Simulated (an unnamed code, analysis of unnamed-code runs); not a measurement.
**Charge state +1 of V_Br in LiBr (Fm-3m)**

One charge state (+1) of a vacancy in LiBr (Fm-3m), run in a cell of 64 host atoms with 1 Br taken out.

Method: plane-wave PAW DFT, PBE; relaxation and single points of a defect supercell at fixed charge in a uniform background, in the unnamed code.

## (1) Set-up

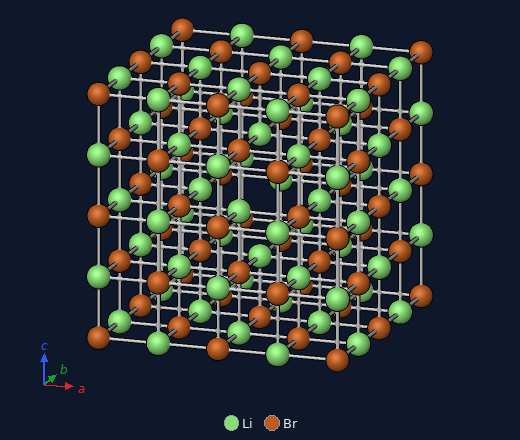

The cell as given, slightly off an axis (lithium green, bromine orange). Some periodic images of atoms are drawn too.

The cell holds 63 atoms: 32 Li and 31 Br. Its edges and angles: a = 11.018 Å, b = 11.018 Å, c = 11.018 Å, α = 90.0°, β = 90.0°, γ = 90.0°. It derives from LiBr (space group Fm-3m). Nearest the centre at fractional (0.250, 0.500, 0.500): Li28 at 2.75 Å, Li27 at 2.75 Å, Li12 at 2.75 Å, Li19 at 2.75 Å, Li25 at 2.75 Å, Li56 at 2.75 Å, Br24 at 3.90 Å, Br16 at 3.90 Å. The cell carries charge +1.

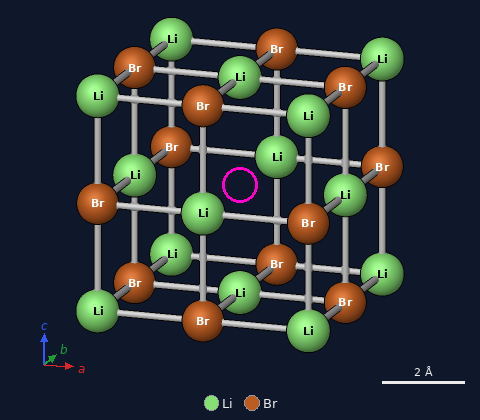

The atoms within 5 Å of the centre. A ring marks the centre wherever it is empty.

As a file:

```xyz
63
Lattice="11.0178 0.0000 0.0000 0.0000 11.0178 0.0000 0.0000 0.0000 11.0178" Properties=species:S:1:pos:R:3 pbc="T T T"
Li    0.0000    0.0000    0.0000
Li    0.0000    2.7544    2.7544
Li    2.7544    0.0000    2.7544
Li    2.7544    2.7544    0.0000
Br    0.0000    0.0000    2.7544
Br    0.0000    2.7544    0.0000
Br    2.7544    0.0000    0.0000
Br    2.7544    2.7544    2.7544
Li    0.0000    0.0000    5.5089
Li    0.0000    2.7544    8.2633
Li    2.7544    0.0000    8.2633
Li    2.7544    2.7544    5.5089
Br    0.0000    0.0000    8.2633
Br    0.0000    2.7544    5.5089
Br    2.7544    0.0000    5.5089
Br    2.7544    2.7544    8.2633
Li    0.0000    5.5089    0.0000
Li    0.0000    8.2633    2.7544
Li    2.7544    5.5089    2.7544
Li    2.7544    8.2633    0.0000
Br    0.0000    5.5089    2.7544
Br    0.0000    8.2633    0.0000
Br    2.7544    5.5089    0.0000
Br    2.7544    8.2633    2.7544
Li    0.0000    5.5089    5.5089
Li    0.0000    8.2633    8.2633
Li    2.7544    5.5089    8.2633
Li    2.7544    8.2633    5.5089
Br    0.0000    5.5089    8.2633
Br    0.0000    8.2633    5.5089
Br    2.7544    8.2633    8.2633
Li    5.5089    0.0000    0.0000
Li    5.5089    2.7544    2.7544
Li    8.2633    0.0000    2.7544
Li    8.2633    2.7544    0.0000
Br    5.5089    0.0000    2.7544
Br    5.5089    2.7544    0.0000
Br    8.2633    0.0000    0.0000
Br    8.2633    2.7544    2.7544
Li    5.5089    0.0000    5.5089
Li    5.5089    2.7544    8.2633
Li    8.2633    0.0000    8.2633
Li    8.2633    2.7544    5.5089
Br    5.5089    0.0000    8.2633
Br    5.5089    2.7544    5.5089
Br    8.2633    0.0000    5.5089
Br    8.2633    2.7544    8.2633
Li    5.5089    5.5089    0.0000
Li    5.5089    8.2633    2.7544
Li    8.2633    5.5089    2.7544
Li    8.2633    8.2633    0.0000
Br    5.5089    5.5089    2.7544
Br    5.5089    8.2633    0.0000
Br    8.2633    5.5089    0.0000
Br    8.2633    8.2633    2.7544
Li    5.5089    5.5089    5.5089
Li    5.5089    8.2633    8.2633
Li    8.2633    5.5089    8.2633
Li    8.2633    8.2633    5.5089
Br    5.5089    5.5089    8.2633
Br    5.5089    8.2633    5.5089
Br    8.2633    5.5089    5.5089
Br    8.2633    8.2633    8.2633
```

The host's dielectric constants go in as inputs: 3.56 for the electrons alone, 12.63 with the ions, from a response run on this crystal (DFPT, PBEsol) at that run's own cell.

The cell's shortest repeat is 11.0 Å.

## (2) Relaxation, PBE

Random displacements of about 0.05 Å break the site symmetry at the start, so that the relaxation can reach a distorted minimum if there is one. Forces are taken at the zone centre alone. The cell holds 1 electron fewer than the neutral one, with a uniform background that keeps it neutral on the whole.

qp1.relax_smeared/input.yaml

```yaml
crystal:
  lattice:
    - [5.50888044, 0.0, 0.0]
    - [0.0, 5.50888044, 0.0]
    - [0.0, 0.0, 5.50888044]
  atoms:
    - { symbol: Li, position: [0.0, 0.0, 0.0] }
    - { symbol: Li, position: [0.0, 0.5, 0.5] }
    - { symbol: Li, position: [0.5, 0.0, 0.5] }
    - { symbol: Li, position: [0.5, 0.5, 0.0] }
    - { symbol: Br, position: [0.0, 0.0, 0.5] }
    - { symbol: Br, position: [0.0, 0.5, 0.0] }
    - { symbol: Br, position: [0.5, 0.0, 0.0] }
    - { symbol: Br, position: [0.5, 0.5, 0.5] }
  supercell: [2, 2, 2]
  defects: [{ vacancy: 30 }]
total_charge: 1
basis:
  ecutwfc: 420
  xc_grid: 2
hamiltonian:
  xc: pbe
kpoints:
  mp_grid: { grid: [1, 1, 1] }
scf:
  occupations: { method: fermi_dirac, width: 0.01 }
  max_iter: 100
output:
  forces: true
  charged_corrections: { epsilon: 3.56, static_epsilon: 12.63 }
relax:
  f_tol: 0.01
  max_steps: 80
  random_displacement: { amplitude: 0.05, seed: 7 }
checkpoint:
  write: "../qp1.relax_smeared.run"
  compress: false
  write_wavefunctions: true
  write_every: 100000
```

Run with:

```console
$ dft run input.yaml --threads 4 --pin off --max-ram 7536MiB --backend cpu --events-out ev --progress --plain --runs-dir out
```

Numbers of over 12 decimals in the logs are rounded to 6 here.

The program printed:

```text
[... repeated set-up lines and file paths are left out, and long positions are rounded to six places ...]
Engine: dft, x86_64-unknown-linux-gnu
Pseudopotentials: kind: paw
Pseudopotential: Li, paw, valence charge 3, recommended cutoff 420 eV (normal), Li.paw
Pseudopotential: Br, paw, valence charge 7, recommended cutoff 420 eV (normal), Br.paw
Functional definition: PBE
  parameter kappa = 0.804
  parameter beta = 0.066725
  exchange = pbe_x(kappa = kappa, mu = beta*pi^2/3)
  correlation = pbe_c(beta = beta)
Crystal: 63 atoms, lattice volume = 1337.458 Å³
Basis set: ecut = 420 eV, 26001 PW (Γ), exchange–correlation on 150×150×150 points (8 copies of the dense FFT grid, shifted against one another)
Bands: 219, of which v1, the nominal top of the filled ones, is band 156 counted from 1 (155 counted from 0)
Symmetry: 1 space group operations
k-points: 1
Non-local potential: Li, projectors of the file, l = 0: 3, l = 1: 2, l = 2: 1
Non-local potential: Br, projectors of the file, l = 0: 2, l = 1: 2, l = 2: 2
PAW form: soft (Blöchl's): semilocal exchange-correlation on the pseudo side does not see the compensation charge
PAW one-centre angular grid: Li, 110 points (default); XC on 64 Gauss nodes
PAW one-centre angular grid: Br, 110 points (default); XC on 64 Gauss nodes
Initial density: superposition of atomic densities (neutral atoms scaled as one to the charged cell's electrons: chi_scale 0, normalization atom), corrected by the library's trained network
Initial wavefunctions: pseudopotential atomic-orbital guess
Functional: x = pbe(κ = 0.804, μ = 0.219515), c = pbe(β = 0.066725)
SCF iter   1: F=—  HF=-92928.142111 eV  |F-HF|=—  |Δ(HF+E_count)|=         —  Δρ=2.07e-3  dr2=2.32e-1  ethr=1.77e-3  ⟨swp⟩=8.0  Hψ=1014  notcnv=0  defer=48
preconditioner: auto → Resta (q_TF=auto, 2.141 Å⁻¹)  ε∞=2.8  [insulator: Δε(μ)=3.417 eV  Ē_g=11.806 eV  σ=0.010 eV  W_gap=1.00  n_scr=250 (ndim 8)  ℏωp=16.0 eV  f_vac=0.002  D(μ)=0.00/eV (n_scr^D=0)  ε∞_Penn≈2.8]
SCF iter   2: F=—  HF=-92928.098867 eV  |F-HF|=—  |Δ(HF+E_count)|=   4.32e-2  Δρ=1.07e-3  dr2=6.09e-2  ethr=7.42e-5  ⟨swp⟩=3.0  Hψ=330  notcnv=0  defer=54
SCF iter   3: F=—  HF=-92928.097109 eV  |F-HF|=—  |Δ(HF+E_count)|=   1.76e-3  Δρ=3.48e-4  dr2=7.37e-3  ethr=1.95e-5  ⟨swp⟩=4.0  Hψ=268  notcnv=0  defer=54
SCF iter   4: F=—  HF=-92928.104789 eV  |F-HF|=—  |Δ(HF+E_count)|=   7.68e-3  Δρ=8.99e-5  dr2=3.07e-4  ethr=2.36e-6  ⟨swp⟩=4.0  Hψ=277  notcnv=0  defer=54
SCF iter   5: F=—  HF=-92928.104763 eV  |F-HF|=—  |Δ(HF+E_count)|=   2.58e-5  Δρ=2.44e-5  dr2=1.61e-5  ethr=9.85e-8  ⟨swp⟩=3.0  Hψ=479  notcnv=0  defer=54
SCF iter   6: F=-92928.104808 eV  HF=-92928.104806 eV  |F-HF|=1.75e-6  |Δ(HF+E_count)|=   4.30e-5  Δρ=7.87e-6  dr2=1.33e-6  ethr=8.01e-10  ⟨swp⟩=5.0  Hψ=684  notcnv=0
SCF 1 converged in 6 iterations: F = -92928.104808 eV  dr2 = 1.33e-6
  greatest PAW one-centre occupation: 1.000 electrons in one spin orbital (limit 2), on the Li atom at site 24 (counted from 0), in its partial waves of l = 0
relax step   1: F+E_penalty+E_count = -92928.10480763 eV  Δ(F+E_penalty+E_count) = +0.000e0 eV  max|allowed force component| = 6.899e-1 eV/Å  Δτ_max = 0.0000 Å  (6 SCF iters, dr2 threshold 2.50e-6 eV, accepted)
[... the SCF cycles and remarks between the steps are left out from here to the last step ...]
relax step   2: F+E_penalty+E_count = -92928.90260590 eV  Δ(F+E_penalty+E_count) = -7.978e-1 eV  max|allowed force component| = 2.017e-1 eV/Å  Δτ_max = 0.1950 Å  (5 SCF iters, dr2 threshold 2.97e-5 eV, accepted)
relax step   3: F+E_penalty+E_count = -92928.97497149 eV  Δ(F+E_penalty+E_count) = -7.237e-2 eV  max|allowed force component| = 1.405e-2 eV/Å  Δτ_max = 0.0886 Å  (5 SCF iters, dr2 threshold 2.54e-6 eV, accepted)
SCF iter   1: F=—  HF=-92928.977599 eV  |F-HF|=—  |Δ(HF+E_count)|=         —  Δρ=4.45e-4  dr2=2.17e-3  ethr=6.13e-6  ⟨swp⟩=5.0  Hψ=548  notcnv=0  defer=58
SCF iter   2: F=—  HF=-92928.977627 eV  |F-HF|=—  |Δ(HF+E_count)|=   2.76e-5  Δρ=2.31e-4  dr2=5.46e-4  ethr=6.95e-7  ⟨swp⟩=1.0  Hψ=252  notcnv=0  defer=58
SCF iter   3: F=—  HF=-92928.977669 eV  |F-HF|=—  |Δ(HF+E_count)|=   4.15e-5  Δρ=2.50e-5  dr2=1.07e-5  ethr=1.75e-7  ⟨swp⟩=2.0  Hψ=233  notcnv=0  defer=58
SCF iter   4: F=—  HF=-92928.975895 eV  |F-HF|=—  |Δ(HF+E_count)|=   1.77e-3  Δρ=1.06e-5  dr2=2.08e-6  ethr=3.43e-9  ⟨swp⟩=2.0  Hψ=317  notcnv=0  defer=58
SCF iter   5: F=—  HF=-92928.975896 eV  |F-HF|=—  |Δ(HF+E_count)|=   1.89e-6  Δρ=3.46e-6  dr2=1.65e-7  ethr=6.65e-10  ⟨swp⟩=2.0  Hψ=254  notcnv=0  defer=58
SCF iter   6: F=-92928.975897 eV  HF=-92928.975897 eV  |F-HF|=9.02e-10  |Δ(HF+E_count)|=   2.16e-7  Δρ=7.36e-7  dr2=1.20e-8  ethr=3.21e-11  ⟨swp⟩=4.0  Hψ=628  notcnv=0
SCF 4 converged in 6 iterations: F = -92928.975897 eV  dr2 = 1.20e-8
relax step   4: F+E_penalty+E_count = -92928.97589664 eV  Δ(F+E_penalty+E_count) = -9.251e-4 eV  max|allowed force component| = 1.334e-3 eV/Å  Δτ_max = 0.0112 Å  (6 SCF iters, accepted)
NSCF: frozen V_eff on 1 k-points
the search or the solves at the SCF's close may have found levels that the self-consistency loop had missed (the run counts none). By its estimate they hold under 1e-12 electrons; where the run keeps them, the occupations were computed again with them
the band table was solved once a step of the walk had ended and its energy, with any forces and stress, was formed, with the checks that follow a solve (1208 applications of the Hamiltonian). They found nothing against the state; [...]
SCF converged after 6 iterations
Free energy (F): -92928.975897 eV
Harris-Foulkes:  -92928.975897 eV  (|F-HF|=9.02e-10)
Internal energy: -92928.975897 eV  (E = F + TS)
E sigma→0 (E₀):  -92928.975897 eV
Fermi energy:    4.086190 eV
--- Per-component energies (eV) ---
  E_band       = -3310.417913
  E_kinetic    = 4837.802038
  E_local      = -10265.016393  (includes V_loc(G=0)·N_el)
  E_nonlocal   = 1115.095209
  E_hartree    = 2720.056702
  E_xc         = -8557.329666
  E_vxc        = -3671.510979  (∫ρ·V_xc dr)
  E_paw        = -70316.972770  (= ΣΔE_a)
  E_vpaw       = -766.902187  (= ΣTr[D̂ρ^β])
  E_aug_tail   = 0.000210  (compensation charges beyond the density's cutoff)
  E_ewald      = -12462.611226
  E_smearing   = -0.000000  (= −TS)
  E_closure    = -0.000000  (closes the sum)
  E_deformation_potential = 10.315572  (in the stress; not in F)
  Σ components = -92928.975897   (vs F -92928.975897, Δ=0.00e0)
--- Forces (eV/Å), atoms counted from 1 ---
  atom   1  Li    -0.00028666     0.00029106     0.00020895
  atom   2  Li    -0.00032902     0.00024935     0.00052199
  [... 5 atoms left out ...]
  atom   8  Br    -0.00019354    -0.00032328    -0.00040313
  [... 3 atoms left out ...]
  atom  12  Li     0.00014691    -0.00066836     0.00039644
  [... 1 atom left out ...]
  atom  14  Br    -0.00000592    -0.00024412     0.00011602
  [... 4 atoms left out ...]
  atom  19  Li    -0.00090441    -0.00034168    -0.00078729
  [... 4 atoms left out ...]
  atom  24  Br     0.00005180     0.00016311    -0.00047252
  atom  25  Li    -0.00109721     0.00084959    -0.00001622
  [... 1 atom left out ...]
  atom  27  Li    -0.00030106    -0.00038847     0.00088320
  atom  28  Li    -0.00006232     0.00129411     0.00001630
  [... 2 atoms left out ...]
  atom  31  Br     0.00034379     0.00009321     0.00018269
  [... 24 atoms left out ...]
  atom  56  Li     0.00108222     0.00091235     0.00025298
  [... 7 atoms left out ...]
  max |Σ_I F_I| component: 3.51e-5 eV/Å
--- Charged-cell corrections in eV (Makov–Payne, q = +1.000 e, ε = 12.630) ---
  F (periodic)     = -92928.975897  (uncorrected; the corrections below are reported, never added to it)
  E_corr1          = +0.146801  (monopole, q²α_M/2εL)
  F Makov-Payne    = -92928.829095  (F + E_corr1; no measured alignment; for a localised charge, not one spread in a band: unchecked)
  no potential alignment in this run, which stands beside a crystal: run the host's input off dft write-host-input, and read the two finished runs by dft place-levels (neither reads a slab, a wire or a sheet, whose cell leaves a vacuum)
--- Band table (eV) ---
  k-point 0: bands = ["-42.5970", "-42.5968", "-42.5968", "-42.5967", [... 211 left out ...] "10.4380", "10.4380", "10.4380", "10.4984"]
--- Relaxed structure (4 steps of the walk, 4 accepted, 0 SCFs on fresh bases) ---
  F+E_penalty+E_count = -92928.97589664 eV   max|allowed force component| = 1.334e-3 eV/Å
  atoms:
    - { symbol: Li, position: [-0.000966, -0.000606, -0.000151] }
    - { symbol: Li, position: [0.000417, 0.249361, 0.249787] }
    [... 5 atoms left out ...]
    - { symbol: Br, position: [0.250406, 0.255333, 0.255774] }
    [... 3 atoms left out ...]
    - { symbol: Li, position: [0.250334, 0.226351, 0.499813] }
    [... 1 atom left out ...]
    - { symbol: Br, position: [0.006206, 0.255266, 0.499864] }
    [... 4 atoms left out ...]
    - { symbol: Li, position: [0.250577, 0.499506, 0.226815] }
    [... 4 atoms left out ...]
    - { symbol: Br, position: [0.250390, 0.743581, 0.255760] }
    - { symbol: Li, position: [-0.022640, 0.499276, 0.499889] }
    [... 1 atom left out ...]
    - { symbol: Li, position: [0.250422, 0.499547, 0.772937] }
    - { symbol: Li, position: [0.250390, 0.772457, 0.499865] }
    [... 2 atoms left out ...]
    - { symbol: Br, position: [0.250351, 0.743607, 0.744031] }
    [... 24 atoms left out ...]
    - { symbol: Li, position: [0.523460, 0.499281, 0.499866] }
    [... 7 atoms left out ...]
```

The job ended after 16 s (4 threads of AMD EPYC 7R13 (Zen 3), shared host; peak memory 1.2 GiB; 61 s of CPU time).

Step by step:

```csv
step,energy less that of the first step (eV),largest force component (eV/Å)
1,0.0000,0.6899
2,-0.7978,0.2017
3,-0.8702,0.0140
4,-0.8711,0.0013
```

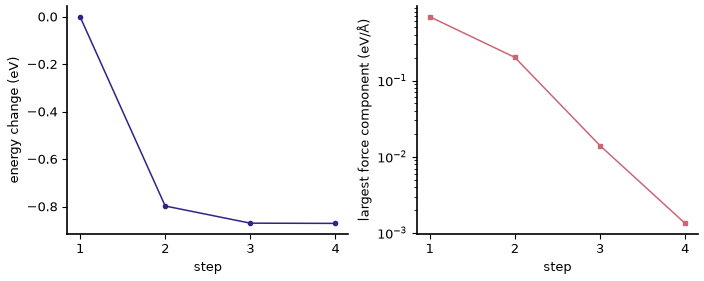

Energy and largest force along the relaxation.

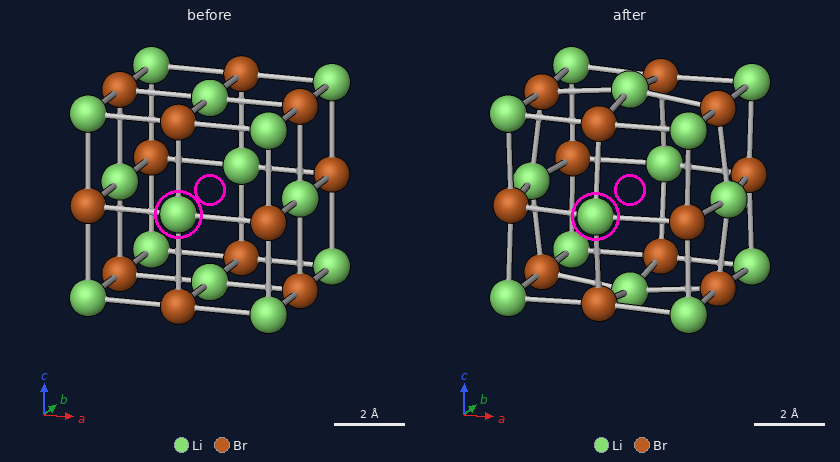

Before and after: the atoms that start within 5 Å of the centre. Li12, which moves most, is ringed if it is among them. A ring with no atom in it marks the empty centre.

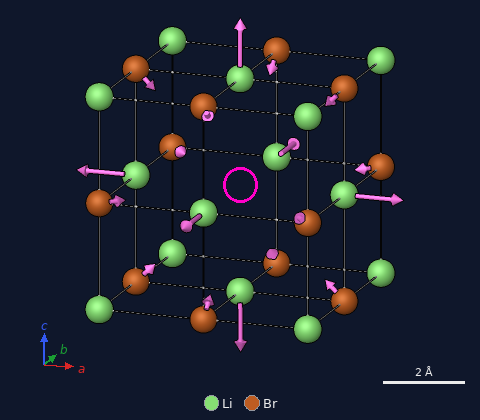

Displacements in the relaxation from the typed sites near the centre, exaggerated, the mean shift taken out; the longest in the cell stands for 0.25 Å. A ring marks the centre wherever it is empty.

The atoms that moved most (Å, from the sites as typed, ahead of the random displacement, the mean shift of all atoms taken out):

```
atom      dx      dy      dz  length
Li12  -0.001  -0.254  -0.001   0.254
Li56   0.254  -0.002   0.000   0.254
Li19   0.002   0.001  -0.254   0.254
Li27   0.000   0.001   0.254   0.254
Li25  -0.254  -0.002   0.000   0.254
Li28   0.000   0.254   0.000   0.254
Br16   0.000   0.065  -0.065   0.092
Br61  -0.065  -0.065   0.000   0.092
```

The largest force component ends at 0.0013 eV/Å, within the tolerance of 0.01 eV/Å. The energy fell by 0.87 eV, counted from the randomly displaced start.

The atoms nearest to the centre after the run:

```
atom  distance (Å)
Li28         3.002
Li25         3.004
Li27         3.007
Li19         3.010
Li56         3.013
Li12         3.015
Br30         3.797
Br31         3.799
Br29         3.800
Br24         3.800
Br21         3.802
Br61         3.802
Br14         3.806
Br60         3.806
Br16         3.807
Br52         3.808
```

[end of part 1 of 2]

[Logs are printed without paths, hosts, clocks, repeated set-up lines and the standing remarks that a program may print on its own settings, such as how far it seeks lower states.]

[Hosts, paths, dates, database ids (printed as entryN), source tags and the programs' standing remarks are cut or masked in the printed files.]

[A defect's name tells the site on which it was built; relaxed atoms can leave that site.]

[For some hosts the program warned that the k-mesh of the response run may be too coarse for force constants and the static dielectric constant; such warnings are not shown here.]
